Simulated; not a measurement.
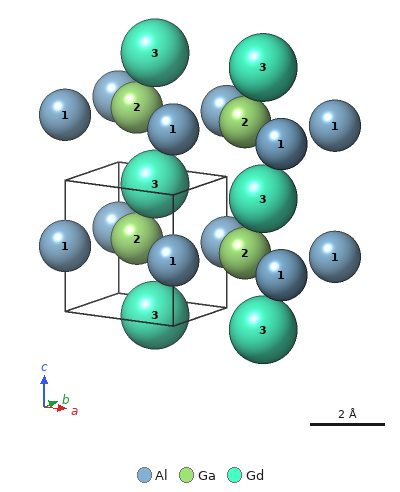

Fig. 1: The structure as given in the input (spheres-only view of the cell of the calculation, repeated 2 × 1 × 2, seen slightly off an axis; atoms are numbered from 1 in the order of the input). An atom can appear more than once, as a periodic image.

Run report: GdAlGa, single-point calculation

System: GdAlGa (P-6m2, 3 atoms in the cell).
Method: DFT, PBE, plane waves, PAW, spin-polarised.

The structure derives from a Materials Project entry. Figures and captions count atoms from 1; the log counts them from 0 in places.

### Input
```yaml
crystal:
  lattice:
    - [4.4949889966, 0.0, 0.0]
    - [-2.2474944983, 3.8927746608, 0.0]
    - [0.0, 0.0, 3.6040552085]
  atoms:
    - { symbol: Al, position: [0.0, 0.0, 0.5] }
    - { symbol: Ga, position: [0.3333333333, 0.6666666667, 0.5] }
    - { symbol: Gd, position: [0.6666666667, 0.3333333333, 0.0], spin: 7.76 }
basis:
  ecutwfc: "200 eV"
kpoints:
  mp_grid: { grid: [9, 9, 8] }
hamiltonian:
  xc: pbe
scf:
  occupations: { method: gaussian, width: 0.05 }
  lower_state_search: "off"
output:
  forces: true
  eigenvalues: true
  stress: true
magnetization:
  spin_polarized: true
```

Hardware: 8 threads of Arm Neoverse N1, 24 GiB of memory available, shared host.

Launched with:
```bash
dft run input.yaml --threads 8 --pin off --max-ram 14336MiB --backend cpu --events-out ev --progress --plain --runs-dir out
```

### Log
```
Warning: basis.ecutwfc = 200 eV is below the records' recommended 420 eV, and the density's cutoff is lower with it unless basis.ecutrho_ratio is high enough to keep the records' density cutoff: compare with a run at a higher cutoff
Engine: dft, aarch64-unknown-linux-gnu
Pseudopotentials: kind: paw
Pseudopotential: Al, paw, valence charge 3, recommended cutoff 420 eV (normal), Al.paw
Pseudopotential: Ga, paw, valence charge 13, recommended cutoff 420 eV (normal), Ga.paw
Pseudopotential: Gd, paw, valence charge 18, recommended cutoff 420 eV (normal), Gd.paw
Functional definition: PBE
  parameter kappa = 0.804
  parameter beta = 0.06672455060314922
  exchange = pbe_x(kappa = kappa, mu = beta*pi^2/3)
  correlation = pbe_c(beta = beta)
Crystal: 3 atoms, lattice volume = 63.064 Å³
Basis set: ecut = 200 eV, 393 PW (Γ), exchange–correlation on 48×48×36 points (8 copies of the dense FFT grid, shifted against one another)
Bands: 26, of which v1, the nominal top of the filled ones, is band 17 counted from 1 (16 counted from 0)
Symmetry: 12 space group operations
Space group: P-6m2 (ITA 187), of the structure as read, at distance tolerance 4.0e-5 Å
Magnetic group: BNS 187.209 (UNI 1439), of the structure as read, at distance tolerance 4.0e-5 Å
k-points: 60 of 648 (time reversal used)
Non-local potential: Al, projectors of the file, l = 0: 2, l = 1: 2, l = 2: 1
Non-local potential: Ga, projectors of the file, l = 0: 2, l = 1: 2, l = 2: 3, l = 3: 1
Non-local potential: Gd, projectors of the file, l = 0: 3, l = 1: 2, l = 2: 2, l = 3: 3
PAW form: soft (Blöchl's): semilocal exchange-correlation on the pseudo side does not see the compensation charge
PAW one-centre angular grid: Al, 110 points (default); XC on 64 Gauss nodes
PAW one-centre angular grid: Ga, 590 points (default); XC on 64 Gauss nodes
PAW one-centre angular grid: Gd, 590 points (default); XC on 64 Gauss nodes
Initial density: superposition of atomic densities (chi_scale 0.1, normalization cell)
Starting moments: Σ|m| = 7.76 μB on 1 of 3 sites
Initial wavefunctions: pseudopotential atomic-orbital guess
Functional: x = pbe(κ = 0.804, μ = 0.2195149727645171), c = pbe(β = 0.06672455060314922)
SCF iter   1: F=—  HF=-13638.600642 eV  |F-HF|=—  |Δ(HF+E_count)|=         —  Δρ=2.05e-1 (↑1.18e-1 ↓2.05e-1)  dr2=5.60e0  dr2_m=1.44e1  M=7.511 μB ∫|m|=7.618 μB  β_m=1.00  ethr=3.10e-3  ⟨swp⟩=5.7  Hψ=12034  notcnv=0
preconditioner: auto → Kerker (q_TF=auto, 2.461 Å⁻¹)  [metal: Δε(μ)=0.029 eV  Ē_g=12.286 eV  σ=0.050 eV  W_gap=0.32  n_scr=20 (ndim 8)  ℏωp=26.5 eV  f_vac=0.000  D(μ)=1.90/eV (n_scr^D=8)]
spin=Collinear: Kerker preconditioning applied to the charge; magnetization (m = ρ↑ − ρ↓) channel mixes plain (no charge-response kernel on spin).
SCF iter   2: F=—  HF=-13631.154355 eV  |F-HF|=—  |Δ(HF+E_count)|=    7.45e0  Δρ=1.71e-1 (↑2.27e-2 ↓1.71e-1)  dr2=2.18e1  dr2_m=3.97e0  M=5.415 μB ∫|m|=5.460 μB  β_m=0.09  ethr=3.10e-3  ⟨swp⟩=3.0  Hψ=7737  notcnv=0  defer=278
Mixer restart at iter 2: flushing history
SCF iter   3: F=—  HF=-13631.527138 eV  |F-HF|=—  |Δ(HF+E_count)|=   3.73e-1  Δρ=2.52e-2 (↑1.29e-2 ↓2.52e-2)  dr2=8.59e-1  dr2_m=6.23e-2  M=6.701 μB ∫|m|=6.782 μB  β_m=0.30  ethr=3.10e-3  ⟨swp⟩=2.6  Hψ=5411  notcnv=0  defer=260
SCF iter   4: F=—  HF=-13633.634072 eV  |F-HF|=—  |Δ(HF+E_count)|=    2.11e0  Δρ=1.43e-1 (↑2.32e-2 ↓1.43e-1)  dr2=1.69e1  dr2_m=2.37e0  M=5.452 μB ∫|m|=5.496 μB  β_m=0.11  ethr=2.53e-3  ⟨swp⟩=2.1  Hψ=6663  notcnv=0  defer=194
Mixer restart at iter 4: flushing history
SCF iter   5: F=—  HF=-13633.572289 eV  |F-HF|=—  |Δ(HF+E_count)|=   6.18e-2  Δρ=2.72e-2 (↑1.51e-2 ↓2.72e-2)  dr2=1.62e-1  dr2_m=2.24e-1  M=6.872 μB ∫|m|=6.964 μB  β_m=0.52  ethr=2.53e-3  ⟨swp⟩=2.0  Hψ=5187  notcnv=0  defer=209
Mixer restart at iter 5: flushing history
SCF iter   6: F=—  HF=-13633.653906 eV  |F-HF|=—  |Δ(HF+E_count)|=   8.16e-2  Δρ=3.92e-2 (↑1.08e-2 ↓3.92e-2)  dr2=1.57e0  dr2_m=1.45e-1  M=6.508 μB ∫|m|=6.545 μB  β_m=0.03  ethr=4.77e-4  ⟨swp⟩=2.3  Hψ=5989  notcnv=0  defer=201
Mixer restart at iter 6: flushing history
SCF iter   7: F=—  HF=-13633.704739 eV  |F-HF|=—  |Δ(HF+E_count)|=   5.08e-2  Δρ=2.90e-2 (↑1.04e-2 ↓2.90e-2)  dr2=9.80e-1  dr2_m=6.56e-2  M=6.618 μB ∫|m|=6.653 μB  β_m=0.21  ethr=4.77e-4  ⟨swp⟩=1.0  Hψ=2947  notcnv=0  defer=201
Mixer restart at iter 7: flushing history
SCF iter   8: F=—  HF=-13633.889270 eV  |F-HF|=—  |Δ(HF+E_count)|=   1.85e-1  Δρ=1.81e-2 (↑1.25e-2 ↓1.81e-2)  dr2=6.14e-1  dr2_m=8.17e-3  M=6.658 μB ∫|m|=6.695 μB  β_m=0.43  ethr=4.77e-4  ⟨swp⟩=1.0  Hψ=2908  notcnv=0  defer=201
Mixer restart at iter 8: flushing history
SCF iter   9: F=—  HF=-13634.120635 eV  |F-HF|=—  |Δ(HF+E_count)|=   2.31e-1  Δρ=1.49e-2 (↑1.49e-2 ↓8.78e-3)  dr2=3.44e-1  dr2_m=1.07e-2  M=6.661 μB ∫|m|=6.703 μB  β_m=1.00  ethr=4.77e-4  ⟨swp⟩=1.0  Hψ=2908  notcnv=0  defer=201
SCF iter  10: F=—  HF=-13634.327489 eV  |F-HF|=—  |Δ(HF+E_count)|=   2.07e-1  Δρ=2.37e-2 (↑1.38e-2 ↓2.37e-2)  dr2=9.21e-1  dr2_m=1.82e-2  M=6.495 μB ∫|m|=6.522 μB  β_m=0.30  ethr=4.77e-4  ⟨swp⟩=2.0  Hψ=5642  notcnv=0  defer=203
SCF iter  11: F=—  HF=-13634.361999 eV  |F-HF|=—  |Δ(HF+E_count)|=   3.45e-2  Δρ=4.37e-2 (↑5.66e-3 ↓4.37e-2)  dr2=9.58e-1  dr2_m=3.37e-1  M=6.844 μB ∫|m|=6.918 μB  β_m=1.00  ethr=4.77e-4  ⟨swp⟩=2.1  Hψ=6609  notcnv=0  defer=209
SCF iter  12: F=—  HF=-13634.279645 eV  |F-HF|=—  |Δ(HF+E_count)|=   8.24e-2  Δρ=1.60e-2 (↑1.60e-2 ↓1.38e-2)  dr2=5.58e-1  dr2_m=1.11e-3  M=6.784 μB ∫|m|=6.867 μB  β_m=0.30  ethr=4.77e-4  ⟨swp⟩=2.0  Hψ=4727  notcnv=0  defer=211
SCF iter  13: F=—  HF=-13634.372653 eV  |F-HF|=—  |Δ(HF+E_count)|=   9.30e-2  Δρ=1.22e-2 (↑1.22e-2 ↓1.01e-2)  dr2=1.18e-2  dr2_m=6.72e-2  M=6.662 μB ∫|m|=6.716 μB  β_m=0.30  ethr=4.77e-4  ⟨swp⟩=2.4  Hψ=4831  notcnv=0  defer=206
Mixer restart at iter 13: flushing history
spin-set hold released at iteration 13 (site moments contracting): the magnetisation degrees of freedom join the quasi-Newton model from the next iteration; the mixer history was flushed
SCF iter  14: F=—  HF=-13634.421370 eV  |F-HF|=—  |Δ(HF+E_count)|=   4.87e-2  Δρ=8.82e-3 (↑8.82e-3 ↓6.33e-3)  dr2=5.69e-3  dr2_m=3.26e-2  M=6.662 μB ∫|m|=6.714 μB  β_m=0.59  ethr=3.47e-5  ⟨swp⟩=1.9  Hψ=3176  notcnv=0  defer=217
SCF iter  15: F=—  HF=-13634.470751 eV  |F-HF|=—  |Δ(HF+E_count)|=   4.94e-2  Δρ=5.29e-3 (↑1.46e-3 ↓5.29e-3)  dr2=6.46e-3  dr2_m=6.20e-3  M=6.661 μB ∫|m|=6.702 μB  β_m=0.52  ethr=1.67e-5  ⟨swp⟩=2.2  Hψ=4439  notcnv=0  defer=217
SCF iter  16: F=—  HF=-13634.471845 eV  |F-HF|=—  |Δ(HF+E_count)|=   1.09e-3  Δρ=3.49e-3 (↑1.09e-3 ↓3.49e-3)  dr2=1.39e-2  dr2_m=8.75e-4  M=6.667 μB ∫|m|=6.725 μB  β_m=0.39  ethr=1.67e-5  ⟨swp⟩=2.0  Hψ=4326  notcnv=0  defer=217
SCF iter  17: F=—  HF=-13634.471279 eV  |F-HF|=—  |Δ(HF+E_count)|=   5.66e-4  Δρ=1.62e-3 (↑4.57e-4 ↓1.62e-3)  dr2=4.87e-4  dr2_m=5.66e-4  M=6.661 μB ∫|m|=6.707 μB  β_m=0.70  ethr=1.67e-5  ⟨swp⟩=1.0  Hψ=3257  notcnv=0  defer=217
SCF iter  18: F=—  HF=-13634.472215 eV  |F-HF|=—  |Δ(HF+E_count)|=   9.36e-4  Δρ=2.44e-3 (↑1.18e-4 ↓2.44e-3)  dr2=2.26e-3  dr2_m=8.95e-4  M=6.661 μB ∫|m|=6.705 μB  β_m=0.70  ethr=1.43e-6  ⟨swp⟩=1.6  Hψ=3667  notcnv=0  defer=219
SCF iter  19: F=—  HF=-13634.472319 eV  |F-HF|=—  |Δ(HF+E_count)|=   1.04e-4  Δρ=1.13e-3 (↑1.25e-4 ↓1.13e-3)  dr2=2.53e-4  dr2_m=1.82e-4  M=6.662 μB ∫|m|=6.711 μB  β_m=0.71  ethr=1.43e-6  ⟨swp⟩=2.0  Hψ=4842  notcnv=0  defer=219
SCF iter  20: F=—  HF=-13634.472262 eV  |F-HF|=—  |Δ(HF+E_count)|=   5.68e-5  Δρ=3.36e-4 (↑5.46e-5 ↓3.36e-4)  dr2=5.25e-5  dr2_m=1.40e-5  M=6.662 μB ∫|m|=6.711 μB  β_m=0.84  ethr=7.43e-7  ⟨swp⟩=1.5  Hψ=3932  notcnv=0  defer=219
SCF iter  21: F=—  HF=-13634.472230 eV  |F-HF|=—  |Δ(HF+E_count)|=   3.18e-5  Δρ=1.13e-4 (↑1.01e-5 ↓1.13e-4)  dr2=3.98e-6  dr2_m=1.85e-6  M=6.662 μB ∫|m|=6.711 μB  β_m=0.92  ethr=1.54e-7  ⟨swp⟩=1.0  Hψ=2944  notcnv=0  defer=224
SCF iter  22: F=—  HF=-13634.472232 eV  |F-HF|=—  |Δ(HF+E_count)|=   1.61e-6  Δρ=6.71e-5 (↑3.02e-6 ↓6.71e-5)  dr2=8.71e-7  dr2_m=6.53e-7  M=6.662 μB ∫|m|=6.711 μB  β_m=0.96  ethr=1.17e-8  ⟨swp⟩=1.5  Hψ=3697  notcnv=0  defer=224
iter 23 met the thresholds in force, and the SCF goes on: an eigenvalue changes by 1.77 meV, over its tolerance of 0.50 meV (output.eigenvalues, Limitations)
SCF iter  23: F=-13634.472232 eV  HF=-13634.472232 eV  |F-HF|=6.73e-8  |Δ(HF+E_count)|=   8.17e-8  Δρ=9.34e-6 (↑1.55e-6 ↓9.34e-6)  dr2=7.38e-8  dr2_m=9.62e-9  M=6.662 μB ∫|m|=6.711 μB  β_m=0.93  ethr=2.94e-10  ⟨swp⟩=6.9  Hψ=12058  notcnv=0
SCF iter  24: F=-13634.472232 eV  HF=-13634.472232 eV  |F-HF|=5.09e-9  |Δ(HF+E_count)|=   1.46e-9  Δρ=3.02e-6 (↑2.69e-7 ↓3.02e-6)  dr2=5.77e-9  dr2_m=1.35e-9  M=6.662 μB ∫|m|=6.711 μB  ethr=2.17e-10  ⟨swp⟩=2.0  Hψ=8397  notcnv=0
SCF 1 converged in 24 iterations: F = -13634.472232 eV  dr2 = 5.77e-9
  greatest PAW one-centre occupation: 1.017 electrons in one spin orbital (limit 2), on the Gd atom at site 2 (counted from 0), in its partial waves of l = 0
```

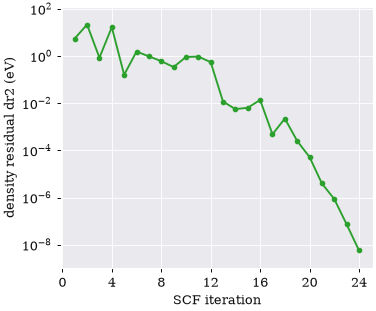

Fig. 2: Convergence of the self-consistent field: density residual dr2 against the SCF iteration. The residual falls unevenly and jumps up by a factor of two or more 6 times on the way down.

```
SCF converged after 24 iterations
an eigenvalue changed by more than its tolerance at an iteration that met the thresholds in force, so the SCF went on 1 time: the last check found none over its tolerance
Magnetization: 6.6617 μB (20.3309 up, 13.6691 down)
Absolute magnetization: 6.7075 μB (∫|ρ↑−ρ↓|, with the PAW one-centre terms)
Spin contamination: 0.0449 ħ² per cell (⟨S²⟩ above its minimum at these occupations)
Per-site moments (μB) at R_I (Å): [(-0.0026091280764782153, 1.0705130317182296), (-0.005930346584478657, 1.0705130317182296), (6.476509741268179, 1.3032832136376755)]
Free energy (F): -13634.472232 eV
Harris-Foulkes:  -13634.472232 eV  (|F-HF|=5.09e-9)
Internal energy: -13634.462025 eV  (E = F + TS)
E sigma→0 (E₀):  -13634.467129 eV
Entropy (-TS):   -0.010207 eV (-3.402 meV/atom)
Fermi energy:    10.996947 eV
--- Per-component energies (eV) ---
  E_band       = -74.011911
  E_kinetic    = 556.934941
  E_local      = -4236.601158  (includes V_loc(G=0)·N_el)
  E_nonlocal   = 838.855439
  E_hartree    = 1920.012518
  E_xc         = -340.265982
  E_vxc        = -337.495860  (∫ρ·V_xc dr)
  E_paw        = -9002.180021  (= ΣΔE_a)
  E_vpaw       = -735.682847  (= ΣTr[D̂ρ^β])
  E_aug_tail   = -0.042949  (compensation charges beyond the density's cutoff)
  E_ewald      = -3371.174812
  E_smearing   = -0.010207  (= −TS)
  E_closure    = -0.000000  (closes the sum)
  Σ components = -13634.472232   (vs F -13634.472232, Δ=0.00e0)
--- Forces (eV/Å), atoms counted from 1 ---
  atom   1  Al     0.00000000     0.00000000     0.00000000
  atom   2  Ga     0.00000000     0.00000000     0.00000000
  atom   3  Gd     0.00000000     0.00000000     0.00000000
  max |Σ_I F_I| component: 0.00e0 eV/Å
--- Stress (GPa, compression-positive) ---
        6.294611       0.000000       0.000000
        0.000000       6.294611       0.000000
        0.000000       0.000000       4.205045
  P = ⅓ Tr σ = 5.5981 GPa (55.981 kbar)
--- Band table (eV; the first three rows and the last of 120) ---
  k-point 0 ↑: bands = ["-32.9714", "-10.0054", "-10.0054", "-9.9587", "-7.5604", "-7.5297", "-7.5297", "-7.2920", "-7.2920", "1.7496", "6.8809", "6.8809", "6.9794", "6.9794", "6.9994", "7.4055", "7.4399", "9.3163", "9.3163", "10.6890", "11.0514", "13.3388", "13.9475", "13.9475", "15.2424", "15.2424"]
  k-point 1 ↑: bands = ["-32.9681", "-10.0406", "-10.0406", "-9.9925", "-7.5325", "-7.5325", "-7.5092", "-7.5092", "-7.4023", "1.9473", "6.8139", "6.8463", "6.8463", "7.0055", "7.0055", "7.1751", "7.2074", "9.4635", "9.4635", "10.3978", "11.1600", "12.9721", "12.9721", "13.0701", "16.2703", "16.2703"]
  k-point 2 ↑: bands = ["-32.9603", "-10.1828", "-10.0260", "-10.0260", "-7.5587", "-7.5587", "-7.5388", "-7.5387", "-7.5387", "2.4994", "6.8058", "6.8145", "6.8145", "6.8339", "6.8339", "7.0518", "7.2093", "9.0586", "9.9775", "9.9775", "11.6022", "11.8983", "11.8983", "13.8820", "15.2531", "15.2531"]
  k-point 59 ↓: bands = ["-29.6737", "-8.1039", "-7.9123", "-7.7168", "-7.6878", "-7.6238", "-7.6024", "-7.5766", "-7.4854", "4.7759", "5.8963", "9.5416", "9.7625", "9.8424", "10.8673", "11.0072", "11.0352", "11.1351", "11.3262", "11.4357", "11.4524", "13.6756", "14.5547", "15.6889", "16.7322", "17.3072"]
```

### Results in brief

- outcome: converged
- space group (tolerance 0.01 Å): P-6m2 (187)
- electrons treated: 34
- free energy: −13634.4722 eV
- Fermi energy: 10.997 eV
- gap on the k-point mesh: none (metallic)
- net moment of the cell: 6.66 μB
- integrated absolute moment: 6.71 μB
- pressure: 5.60 GPa
- largest force (length of the vector): under 0.001 eV/Å
- wall time: 4.4 s (CPU time 30 s)
- peak memory: 0.4 GiB

### Remarks

Settings chosen away from the usual ones: basis.ecutwfc set to 200 eV (from 420). These settings are looser than, or depart from, a standard set-up, so the numbers are not reference values for this system. The program warns: the cutoff is below the recommended one.
